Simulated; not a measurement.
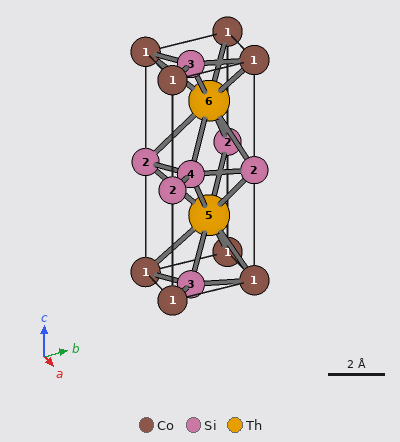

The structure as given in the input (ball-and-stick view of the cell of the calculation, seen slightly off an axis; atoms are numbered from 1 in the order of the input).

## Geometry relaxation of Th2CoSi3 (part 1 of 2)

The run: geometry relaxation of Th2CoSi3 (P-6m2, 6 atoms in the cell). Method and program: DFT r2SCAN + D3(BJ) with three-body term, scalar-relativistic, plane waves, PAW, spin-polarised.

The structure derives from a Materials Project entry. It belongs to a series of runs on one base structure; here: volume × 1.02. Figures and captions count atoms from 1; the log counts them from 0 in places.

## The input
```yaml
crystal:
  lattice:
    - [4.0931215004, 0.0, 0.0]
    - [-2.0465607502, 3.5447472002, 0.0]
    - [0.0, 0.0, 8.2341042261]
  atoms:
    - { symbol: Co, position: [0.0, 0.0, 0.0], spin: 0.7 }
    - { symbol: Si, position: [0.0, 0.0, 0.5] }
    - { symbol: Si, position: [0.6666666667, 0.3333333333, 0.0] }
    - { symbol: Si, position: [0.6666666667, 0.3333333333, 0.5] }
    - { symbol: Th, position: [0.3333333333, 0.6666666667, 0.2402382463] }
    - { symbol: Th, position: [0.3333333333, 0.6666666667, 0.7597617537] }
basis:
  ecutwfc: 500
  ecutrho_ratio: 4
kpoints:
  mp_grid: { grid: [6, 6, 4] }
hamiltonian:
  xc: r2scan
  dispersion: d3bjatm
scf:
  occupations: { method: gaussian, width: 0.05 }
output:
  forces: true
  stress: true
  eigenvalues: true
  populations: true
magnetization:
  spin_polarized: true
relax:
  f_tol: 0.01
  max_steps: 40
  cell: { stress_tol: 0.1, fix: [volume] }
```

Launch command:
```bash
dft run input.yaml --threads 8 --pin off --max-ram 12288MiB --backend cpu --events-out ev --progress --plain --runs-dir out
```

## Output
```
Th: projections on atomic orbitals take those of the free atom [Xe 4f14 5d10] 5f0 6s2 6p6 6d2 7s2, of charge +0.00 (hamiltonian.pseudopotentials.projection_atoms); the dataset's partial waves leave at most 9.8e-5 of an orbital's norm unspanned inside its sphere
Engine: dft, aarch64-unknown-linux-gnu
Pseudopotentials: kind: paw
Pseudopotential: Co, paw, valence charge 17, recommended cutoff 500 eV (meta_gga), Co.paw
Pseudopotential: Si, paw, valence charge 4, recommended cutoff 500 eV (meta_gga), Si.paw
Pseudopotential: Th, paw, valence charge 12, recommended cutoff 500 eV (meta_gga), Th.paw
Functional definition: r2SCAN
  parameter k0 = 0.174
  parameter k1 = 0.065
  parameter a1 = 4.9479
  exchange = r2scan_x(k0 = k0, k1 = k1, a1 = a1)
  correlation = r2scan_c
Crystal: 6 atoms, lattice volume = 119.469 Å³
Basis set: ecut = 500 eV, 3037 PW (Γ), exchange–correlation on 120×120×256 points (64 copies of the dense FFT grid, shifted against one another)
Bands: 33, of which v1, the nominal top of the filled ones, is band 27 counted from 1 (26 counted from 0)
Symmetry: 12 space group operations
Space group: P-6m2 (ITA 187), of the structure as read, at distance tolerance 4.9e-5 Å
Magnetic group: BNS 187.209 (UNI 1439), of the structure as read, at distance tolerance 4.9e-5 Å
k-points: 21 of 144 (time reversal used)
Non-local potential: Co, projectors of the file, l = 0: 3, l = 1: 2, l = 2: 3, l = 3: 1
Non-local potential: Si, projectors of the file, l = 0: 2, l = 1: 2, l = 2: 2
Non-local potential: Th, projectors of the file, l = 0: 3, l = 1: 2, l = 2: 2, l = 3: 3
PAW form: soft (Blöchl's): semilocal exchange-correlation on the pseudo side does not see the compensation charge
PAW frozen core: Co, regenerated for the run's functional (the file was generated under x = pbe(κ = 0.804, μ = 0.2195149727645171), c = pbe(β = 0.06672455060314922))
PAW frozen core: Si, regenerated for the run's functional (the file was generated under x = pbe(κ = 0.804, μ = 0.2195149727645171), c = pbe(β = 0.06672455060314922))
PAW frozen core: Th, regenerated for the run's functional (the file was generated under x = pbe(κ = 0.804, μ = 0.2195149727645171), c = pbe(β = 0.06672455060314922))
PAW one-centre angular grid: Co, 590 points (default); XC on 160 Gauss nodes
PAW one-centre angular grid: Si, 302 points (default); XC on 160 Gauss nodes
PAW one-centre angular grid: Th, 974 points (default); XC on 160 Gauss nodes
Initial density: superposition of atomic densities (chi_scale 0.1, normalization cell, long waves kept (reshape's long-wave potential 0.07 eV rms))
Starting moments: Σ|m| = 0.7 μB on 1 of 6 sites
Initial wavefunctions: pseudopotential atomic-orbital guess
Functional: x = r2scan, c = r2scan; τ floored in thin density (d = 2e-4 eV/Å³)
SCF iter   1: F=—  HF=-33544.046772 eV  |F-HF|=—  |Δ(HF+E_count)|=         —  Δρ=5.64e-2 (↑5.05e-2 ↓5.64e-2)  dr2=9.79e0  dr2_τ=3.57e-2  dr2_m=1.57e-2  M=0.740 μB ∫|m|=0.885 μB  β_m=1.00  ethr=3.10e-3  ⟨swp⟩=6.4  Hψ=6327  notcnv=0
Mixer restart at iter 1: flushing history
preconditioner: auto → Kerker (q_TF=auto, 2.383 Å⁻¹)  [metal: Δε(μ)=0.009 eV  Ē_g=9.400 eV  σ=0.050 eV  W_gap=0.10  n_scr=36 (ndim 8)  ℏωp=21.8 eV  f_vac=0.000  D(μ)=4.39/eV (n_scr^D=36)]
spin=Collinear: Kerker preconditioning applied to the charge; magnetization (m = ρ↑ − ρ↓) channel mixes plain (no charge-response kernel on spin).
SCF iter   2: F=—  HF=-33541.166611 eV  |F-HF|=—  |Δ(HF+E_count)|=    2.88e0  Δρ=1.67e-2 (↑1.67e-2 ↓1.36e-2)  dr2=1.42e0  dr2_τ=3.61e-2  dr2_m=9.53e-3  M=0.776 μB ∫|m|=0.961 μB  β_m=1.00  ethr=3.10e-3  ⟨swp⟩=3.2  Hψ=3441  notcnv=0  defer=66  κ⁻¹=1.0e0(r=1)
SCF iter   3: F=—  HF=-33541.804469 eV  |F-HF|=—  |Δ(HF+E_count)|=   6.38e-1  Δρ=1.19e-2 (↑1.19e-2 ↓1.15e-2)  dr2=1.03e0  dr2_τ=4.14e-3  dr2_m=5.18e-4  M=0.787 μB ∫|m|=0.979 μB  β_m=1.00  ethr=2.68e-3  ⟨swp⟩=2.9  Hψ=2307  notcnv=0  defer=66  κ⁻¹=1.1e-2(r=2)
SCF iter   4: F=—  HF=-33542.630642 eV  |F-HF|=—  |Δ(HF+E_count)|=   8.26e-1  Δρ=8.41e-3 (↑8.22e-3 ↓8.41e-3)  dr2=7.44e-1  dr2_τ=1.62e-3  dr2_m=1.34e-4  M=0.789 μB ∫|m|=0.995 μB  β_m=1.00  ethr=1.95e-3  ⟨swp⟩=3.2  Hψ=2268  notcnv=0  defer=66  κ⁻¹=3.3e-3(r=3)
SCF iter   5: F=—  HF=-33542.961509 eV  |F-HF|=—  |Δ(HF+E_count)|=   3.31e-1  Δρ=4.94e-3 (↑4.94e-3 ↓4.92e-3)  dr2=4.02e-1  dr2_τ=1.04e-3  dr2_m=7.30e-5  M=0.771 μB ∫|m|=0.989 μB  β_m=1.00  ethr=1.40e-3  ⟨swp⟩=3.2  Hψ=2415  notcnv=0  defer=69  κ⁻¹=9.9e-4(r=4)
SCF iter   6: F=—  HF=-33542.916347 eV  |F-HF|=—  |Δ(HF+E_count)|=   4.52e-2  Δρ=5.94e-3 (↑5.06e-3 ↓5.94e-3)  dr2=1.04e-1  dr2_τ=3.21e-4  dr2_m=5.39e-4  M=0.736 μB ∫|m|=0.979 μB  β_m=1.00  ethr=7.59e-4  ⟨swp⟩=4.0  Hψ=2460  notcnv=0  defer=70  κ⁻¹=2.1e-5(r=5)
SCF iter   7: F=—  HF=-33542.972934 eV  |F-HF|=—  |Δ(HF+E_count)|=         —  Δρ=2.97e-3 (↑2.97e-3 ↓2.18e-3)  dr2=2.37e-2  dr2_τ=9.93e-5  dr2_m=2.43e-4  M=0.758 μB ∫|m|=0.971 μB  β_m=1.00  ethr=1.97e-4  ⟨swp⟩=2.7  Hψ=2135  notcnv=0  defer=62
Mixer restart at iter 7: flushing history
SCF iter   8: F=—  HF=-33542.982887 eV  |F-HF|=—  |Δ(HF+E_count)|=   9.95e-3  Δρ=1.85e-3 (↑1.51e-3 ↓1.85e-3)  dr2=1.30e-2  dr2_τ=1.55e-4  dr2_m=4.84e-5  M=0.772 μB ∫|m|=0.970 μB  β_m=1.00  ethr=4.47e-5  ⟨swp⟩=1.8  Hψ=1596  notcnv=0  defer=62  κ⁻¹=1.0e0(r=1)
SCF iter   9: F=—  HF=-33542.989311 eV  |F-HF|=—  |Δ(HF+E_count)|=   6.42e-3  Δρ=8.12e-4 (↑4.57e-4 ↓8.12e-4)  dr2=4.07e-3  dr2_τ=7.43e-6  dr2_m=9.54e-5  M=0.805 μB ∫|m|=0.977 μB  β_m=1.00  ethr=2.45e-5  ⟨swp⟩=2.0  Hψ=2495  notcnv=0  defer=62  κ⁻¹=5.6e-2(r=2)
SCF iter  10: F=—  HF=-33542.987834 eV  |F-HF|=—  |Δ(HF+E_count)|=   1.48e-3  Δρ=8.70e-4 (↑8.70e-4 ↓5.89e-4)  dr2=1.45e-3  dr2_τ=1.31e-5  dr2_m=3.13e-5  M=0.835 μB ∫|m|=0.990 μB  β_m=1.00  ethr=7.69e-6  ⟨swp⟩=2.0  Hψ=1917  notcnv=0  defer=62  κ⁻¹=2.2e-2(r=3)
SCF iter  11: F=—  HF=-33542.989082 eV  |F-HF|=—  |Δ(HF+E_count)|=   1.25e-3  Δρ=2.54e-4 (↑2.54e-4 ↓1.89e-4)  dr2=2.99e-4  dr2_τ=1.47e-6  dr2_m=3.36e-6  M=0.824 μB ∫|m|=0.989 μB  β_m=1.00  ethr=2.74e-6  ⟨swp⟩=2.0  Hψ=2643  notcnv=0  defer=62  κ⁻¹=3.8e-3(r=4)
SCF iter  12: F=—  HF=-33542.989275 eV  |F-HF|=—  |Δ(HF+E_count)|=   1.93e-4  Δρ=1.71e-4 (↑1.71e-4 ↓1.26e-4)  dr2=1.14e-4  dr2_τ=1.03e-7  dr2_m=7.76e-7  M=0.834 μB ∫|m|=0.993 μB  β_m=1.00  ethr=5.64e-7  ⟨swp⟩=2.0  Hψ=1952  notcnv=0  defer=62  κ⁻¹=2.5e-4(r=5)
SCF iter  13: F=—  HF=-33542.989295 eV  |F-HF|=—  |Δ(HF+E_count)|=   2.00e-5  Δρ=1.50e-4 (↑1.50e-4 ↓5.92e-5)  dr2=1.63e-5  dr2_τ=1.72e-7  dr2_m=1.10e-5  M=0.833 μB ∫|m|=0.994 μB  β_m=1.00  ethr=2.16e-7  ⟨swp⟩=2.0  Hψ=1742  notcnv=0  defer=62  κ⁻¹=7.6e-5(r=6)
SCF iter  14: F=—  HF=-33542.989300 eV  |F-HF|=—  |Δ(HF+E_count)|=   5.45e-6  Δρ=3.08e-5 (↑1.96e-5 ↓3.08e-5)  dr2=1.98e-6  dr2_τ=1.51e-8  dr2_m=1.82e-7  M=0.834 μB ∫|m|=0.997 μB  β_m=1.00  ethr=3.07e-8  ⟨swp⟩=2.0  Hψ=1932  notcnv=0  defer=62  κ⁻¹=6.7e-5(r=7)
SCF iter  15: F=—  HF=-33542.989303 eV  |F-HF|=—  |Δ(HF+E_count)|=   2.93e-6  Δρ=2.00e-5 (↑1.97e-5 ↓2.00e-5)  dr2=4.69e-7  dr2_τ=8.98e-9  dr2_m=3.00e-7  M=0.836 μB ∫|m|=0.998 μB  β_m=1.00  ethr=3.74e-9  ⟨swp⟩=2.1  Hψ=2196  notcnv=0  defer=62  κ⁻¹=4.8e-6(r=8)
SCF iter  16: F=—  HF=-33542.989304 eV  |F-HF|=—  |Δ(HF+E_count)|=   6.78e-7  Δρ=6.01e-6 (↑6.01e-6 ↓5.07e-6)  dr2=1.31e-7  dr2_τ=1.52e-9  dr2_m=8.47e-9  M=0.837 μB ∫|m|=1.000 μB  β_m=1.00  ethr=8.85e-10  ⟨swp⟩=2.1  Hψ=2489  notcnv=0  defer=62  κ⁻¹=1.2e-6(r=8)
SCF iter  17: F=—  HF=-33542.989304 eV  |F-HF|=—  |Δ(HF+E_count)|=   6.87e-7  Δρ=7.71e-6 (↑7.71e-6 ↓6.26e-6)  dr2=2.77e-8  dr2_τ=9.38e-10  dr2_m=4.44e-8  M=0.837 μB ∫|m|=1.000 μB  β_m=1.00  ethr=2.47e-10  ⟨swp⟩=2.4  Hψ=2528  notcnv=0  defer=62  κ⁻¹=7.5e-7(r=8)
SCF iter  18: F=—  HF=-33542.989304 eV  |F-HF|=—  |Δ(HF+E_count)|=   9.02e-8  Δρ=3.00e-6 (↑1.92e-6 ↓3.00e-6)  dr2=1.47e-8  dr2_τ=1.77e-10  dr2_m=2.60e-9  M=0.837 μB ∫|m|=1.001 μB  β_m=1.00  ethr=5.22e-11  ⟨swp⟩=2.8  Hψ=2585  notcnv=0  defer=62  κ⁻¹=2.0e-6(r=8)
SCF iter  19: F=-33542.989305 eV  HF=-33542.989305 eV  |F-HF|=7.74e-9  |Δ(HF+E_count)|=   3.97e-8  Δρ=9.05e-7 (↑9.05e-7 ↓8.28e-7)  dr2=2.30e-9  dr2_τ=1.79e-11  dr2_m=2.23e-10  M=0.837 μB ∫|m|=1.001 μB  ethr=2.77e-11  ⟨swp⟩=11.9  Hψ=6519  notcnv=0
SCF 1 converged in 19 iterations: F = -33542.989305 eV  dr2 = 2.30e-9
  greatest PAW one-centre occupation: 1.003 electrons in one spin orbital (limit 2), on the Co atom at site 0 (counted from 0), in its partial waves of l = 1
relax step   1: F+E_penalty+E_count = -33542.98930453 eV  Δ(F+E_penalty+E_count) = +0.000e0 eV  max|allowed force component| = 1.177e-2 eV/Å  Δτ_max = 0.0000 Å  P = -2.351 GPa  Ω = 119.469 Å³  fix = [volume]  reactions: volume -2.351 GPa  (19 SCF iters, dr2 threshold 1.00e-7 eV, accepted)
Initial density: handed on by an earlier stage of this run
Starting moments: Σ|m| = 0.7 μB on 1 of 6 sites; this step starts from the density that it was given
Initial wavefunctions: those handed on with the density
iter 1 solved again at ethr=1.64e-6 eV; its pass at ethr=3.10e-3 eV (dr2=8.67e-4 eV) is discarded
SCF iter   1: F=—  HF=-33542.989085 eV  |F-HF|=—  |Δ(HF+E_count)|=         —  Δρ=2.73e-4 (↑2.73e-4 ↓1.84e-4)  dr2=9.89e-4  dr2_τ=6.43e-5  dr2_m=2.41e-5  M=0.832 μB ∫|m|=0.997 μB  β_m=1.00  ethr=1.64e-6  ⟨swp⟩=2.0  Hψ=8328  notcnv=0
preconditioner: auto → Kerker (q_TF=auto, 2.383 Å⁻¹)  [metal: Δε(μ)=0.014 eV  Ē_g=9.341 eV  σ=0.050 eV  W_gap=0.16  n_scr=36 (ndim 8)  ℏωp=21.8 eV  f_vac=0.000  D(μ)=4.57/eV (n_scr^D=36)]
spin=Collinear: Kerker preconditioning applied to the charge; magnetization (m = ρ↑ − ρ↓) channel mixes plain (no charge-response kernel on spin).
SCF iter   2: F=—  HF=-33542.989418 eV  |F-HF|=—  |Δ(HF+E_count)|=   3.32e-4  Δρ=1.25e-4 (↑1.25e-4 ↓1.03e-4)  dr2=4.01e-4  dr2_τ=4.84e-7  dr2_m=2.03e-6  M=0.834 μB ∫|m|=0.997 μB  β_m=1.00  ethr=1.64e-6  ⟨swp⟩=2.0  Hψ=2147  notcnv=0  κ⁻¹=1.0e0(r=1)
SCF iter   3: F=—  HF=-33542.989413 eV  |F-HF|=—  |Δ(HF+E_count)|=   5.22e-6  Δρ=9.03e-5 (↑7.89e-5 ↓9.03e-5)  dr2=1.76e-4  dr2_τ=2.15e-7  dr2_m=3.31e-6  M=0.834 μB ∫|m|=0.997 μB  β_m=1.00  ethr=7.57e-7  ⟨swp⟩=1.0  Hψ=1386  notcnv=0  κ⁻¹=1.7e-1(r=2)
SCF iter   4: F=—  HF=-33542.989401 eV  |F-HF|=—  |Δ(HF+E_count)|=   1.14e-5  Δρ=6.60e-5 (↑5.96e-5 ↓6.60e-5)  dr2=1.54e-5  dr2_τ=6.33e-8  dr2_m=3.43e-6  M=0.834 μB ∫|m|=0.995 μB  β_m=1.00  ethr=3.33e-7  ⟨swp⟩=1.9  Hψ=1580  notcnv=0  κ⁻¹=1.1e-2(r=3)
SCF iter   5: F=—  HF=-33542.989399 eV  |F-HF|=—  |Δ(HF+E_count)|=   2.06e-6  Δρ=2.79e-5 (↑2.79e-5 ↓2.44e-5)  dr2=2.81e-6  dr2_τ=2.05e-8  dr2_m=5.45e-8  M=0.833 μB ∫|m|=0.995 μB  β_m=1.00  ethr=2.90e-8  ⟨swp⟩=2.1  Hψ=1775  notcnv=0  κ⁻¹=2.2e-3(r=4)
SCF iter   6: F=—  HF=-33542.989400 eV  |F-HF|=—  |Δ(HF+E_count)|=   5.28e-7  Δρ=1.44e-5 (↑1.44e-5 ↓1.20e-5)  dr2=8.92e-7  dr2_τ=1.28e-8  dr2_m=1.49e-8  M=0.833 μB ∫|m|=0.995 μB  β_m=1.00  ethr=5.30e-9  ⟨swp⟩=2.1  Hψ=1940  notcnv=0  κ⁻¹=5.8e-4(r=5)
SCF iter   7: F=—  HF=-33542.989400 eV  |F-HF|=—  |Δ(HF+E_count)|=   3.56e-7  Δρ=1.18e-5 (↑1.18e-5 ↓6.39e-6)  dr2=3.23e-7  dr2_τ=7.54e-10  dr2_m=1.02e-8  M=0.833 μB ∫|m|=0.994 μB  β_m=1.00  ethr=1.68e-9  ⟨swp⟩=2.0  Hψ=2479  notcnv=0  κ⁻¹=4.9e-5(r=6)
SCF iter   8: F=—  HF=-33542.989400 eV  |F-HF|=—  |Δ(HF+E_count)|=   1.54e-7  Δρ=1.04e-5 (↑1.04e-5 ↓6.24e-6)  dr2=2.84e-7  dr2_τ=6.92e-10  dr2_m=5.86e-9  M=0.833 μB ∫|m|=0.994 μB  β_m=1.00  ethr=6.09e-10  ⟨swp⟩=1.4  Hψ=1404  notcnv=0  κ⁻¹=3.7e-6(r=7)
SCF iter   9: F=—  HF=-33542.989401 eV  |F-HF|=—  |Δ(HF+E_count)|=   6.44e-7  Δρ=3.10e-6 (↑2.91e-6 ↓3.10e-6)  dr2=2.99e-8  dr2_τ=4.61e-10  dr2_m=6.87e-10  M=0.833 μB ∫|m|=0.994 μB  β_m=1.00  ethr=5.36e-10  ⟨swp⟩=2.5  Hψ=2532  notcnv=0  κ⁻¹=8.4e-7(r=8)
SCF iter  10: F=—  HF=-33542.989401 eV  |F-HF|=—  |Δ(HF+E_count)|=   6.26e-9  Δρ=1.94e-6 (↑1.63e-6 ↓1.94e-6)  dr2=2.21e-8  dr2_τ=1.38e-10  dr2_m=1.37e-10  M=0.833 μB ∫|m|=0.994 μB  β_m=1.00  ethr=5.64e-11  ⟨swp⟩=2.0  Hψ=2196  notcnv=0  κ⁻¹=2.1e-6(r=8)
SCF iter  11: F=—  HF=-33542.989401 eV  |F-HF|=—  |Δ(HF+E_count)|=   4.22e-8  Δρ=5.90e-6 (↑2.62e-6 ↓5.90e-6)  dr2=1.01e-7  dr2_τ=2.81e-10  dr2_m=3.38e-9  M=0.833 μB ∫|m|=0.994 μB  β_m=1.00  ethr=4.17e-11  ⟨swp⟩=2.1  Hψ=2506  notcnv=0  κ⁻¹=2.0e-6(r=8)
SCF iter  12: F=-33542.989401 eV  HF=-33542.989401 eV  |F-HF|=4.22e-9  |Δ(HF+E_count)|=  6.26e-10  Δρ=1.51e-6 (↑7.05e-7 ↓1.51e-6)  dr2=6.46e-9  dr2_τ=2.43e-11  dr2_m=3.03e-10  M=0.833 μB ∫|m|=0.994 μB  ethr=4.17e-11  ⟨swp⟩=2.0  Hψ=4148  notcnv=0
SCF 2 converged in 12 iterations: F = -33542.989401 eV  dr2 = 6.46e-9
relax step   2: F+E_penalty+E_count = -33542.98940075 eV  Δ(F+E_penalty+E_count) = -9.622e-5 eV  max|allowed force component| = 1.953e-2 eV/Å  Δτ_max = 0.0032 Å  P = -2.323 GPa  Ω = 119.469 Å³  energy of the carried Pulay correction = +1.150e-17 eV  fix = [volume]  reactions: volume -2.323 GPa  (12 SCF iters, dr2 threshold 7.88e-8 eV, accepted)
iter 1 solved again at ethr=8.56e-7 eV; its pass at ethr=3.10e-3 eV (dr2=4.53e-4 eV) is discarded
SCF iter   1: F=—  HF=-33542.989378 eV  |F-HF|=—  |Δ(HF+E_count)|=         —  Δρ=1.90e-4 (↑1.90e-4 ↓1.59e-4)  dr2=4.98e-4  dr2_τ=1.49e-5  dr2_m=2.09e-5  M=0.840 μB ∫|m|=0.998 μB  β_m=1.00  ethr=8.56e-7  ⟨swp⟩=1.6  Hψ=7137  notcnv=0
preconditioner: auto → Kerker (q_TF=auto, 2.383 Å⁻¹)  [metal: Δε(μ)=0.022 eV  Ē_g=9.339 eV  σ=0.050 eV  W_gap=0.24  n_scr=36 (ndim 8)  ℏωp=21.8 eV  f_vac=0.000  D(μ)=4.54/eV (n_scr^D=36)]
spin=Collinear: Kerker preconditioning applied to the charge; magnetization (m = ρ↑ − ρ↓) channel mixes plain (no charge-response kernel on spin).
SCF iter   2: F=—  HF=-33542.989467 eV  |F-HF|=—  |Δ(HF+E_count)|=   8.90e-5  Δρ=7.41e-5 (↑7.41e-5 ↓7.13e-5)  dr2=2.32e-4  dr2_τ=1.73e-7  dr2_m=7.11e-8  M=0.840 μB ∫|m|=0.998 μB  β_m=1.00  ethr=8.56e-7  ⟨swp⟩=2.3  Hψ=1997  notcnv=0  κ⁻¹=1.0e0(r=1)
SCF iter   3: F=—  HF=-33542.989460 eV  |F-HF|=—  |Δ(HF+E_count)|=   7.31e-6  Δρ=6.91e-5 (↑6.91e-5 ↓6.43e-5)  dr2=8.53e-5  dr2_τ=8.90e-8  dr2_m=3.08e-6  M=0.842 μB ∫|m|=1.000 μB  β_m=1.00  ethr=4.38e-7  ⟨swp⟩=1.0  Hψ=1387  notcnv=0  κ⁻¹=2.7e-1(r=2)
SCF iter   4: F=—  HF=-33542.989450 eV  |F-HF|=—  |Δ(HF+E_count)|=   9.67e-6  Δρ=4.95e-5 (↑4.95e-5 ↓2.79e-5)  dr2=4.26e-6  dr2_τ=4.19e-8  dr2_m=1.06e-6  M=0.844 μB ∫|m|=1.001 μB  β_m=1.00  ethr=1.61e-7  ⟨swp⟩=2.0  Hψ=1646  notcnv=0  κ⁻¹=9.0e-3(r=3)
SCF iter   5: F=—  HF=-33542.989450 eV  |F-HF|=—  |Δ(HF+E_count)|=   5.02e-8  Δρ=1.85e-5 (↑1.85e-5 ↓1.55e-5)  dr2=1.23e-6  dr2_τ=1.29e-8  dr2_m=2.68e-8  M=0.844 μB ∫|m|=1.002 μB  β_m=1.00  ethr=8.03e-9  ⟨swp⟩=2.0  Hψ=1823  notcnv=0  κ⁻¹=1.2e-3(r=4)
SCF iter   6: F=—  HF=-33542.989451 eV  |F-HF|=—  |Δ(HF+E_count)|=   8.38e-7  Δρ=9.67e-6 (↑9.67e-6 ↓6.41e-6)  dr2=2.40e-7  dr2_τ=6.29e-10  dr2_m=7.69e-9  M=0.843 μB ∫|m|=1.002 μB  β_m=1.00  ethr=2.32e-9  ⟨swp⟩=2.0  Hψ=2479  notcnv=0  κ⁻¹=5.2e-4(r=5)
SCF iter   7: F=—  HF=-33542.989451 eV  |F-HF|=—  |Δ(HF+E_count)|=   3.26e-7  Δρ=8.46e-6 (↑8.46e-6 ↓4.61e-6)  dr2=1.87e-7  dr2_τ=5.57e-10  dr2_m=6.65e-9  M=0.843 μB ∫|m|=1.002 μB  β_m=1.00  ethr=4.54e-10  ⟨swp⟩=2.0  Hψ=2080  notcnv=0  κ⁻¹=1.8e-5(r=6)
SCF iter   8: F=—  HF=-33542.989452 eV  |F-HF|=—  |Δ(HF+E_count)|=   4.57e-7  Δρ=2.88e-6 (↑2.88e-6 ↓2.40e-6)  dr2=4.51e-8  dr2_τ=1.73e-10  dr2_m=1.08e-9  M=0.843 μB ∫|m|=1.002 μB  β_m=1.00  ethr=3.52e-10  ⟨swp⟩=2.1  Hψ=2413  notcnv=0  κ⁻¹=2.9e-6(r=7)
SCF iter   9: F=—  HF=-33542.989452 eV  |F-HF|=—  |Δ(HF+E_count)|=   7.76e-8  Δρ=3.31e-6 (↑3.31e-6 ↓2.56e-6)  dr2=1.72e-8  dr2_τ=2.19e-10  dr2_m=1.19e-9  M=0.843 μB ∫|m|=1.002 μB  β_m=1.00  ethr=8.52e-11  ⟨swp⟩=2.5  Hψ=2532  notcnv=0  κ⁻¹=2.8e-6(r=8)
SCF iter  10: F=-33542.989452 eV  HF=-33542.989452 eV  |F-HF|=6.41e-9  |Δ(HF+E_count)|=   1.44e-8  Δρ=1.49e-6 (↑9.31e-7 ↓1.49e-6)  dr2=1.14e-8  dr2_τ=2.69e-11  dr2_m=2.68e-10  M=0.843 μB ∫|m|=1.002 μB  ethr=3.24e-11  ⟨swp⟩=2.4  Hψ=4687  notcnv=0
SCF 3 converged in 10 iterations: F = -33542.989452 eV  dr2 = 1.14e-8
```

The run behind this (6 atoms in its input) took 39 s (wall time) on 8 threads of Arm Neoverse V1, with a peak memory of 0.94 GiB. The host was shared with other jobs. The program was a development build.
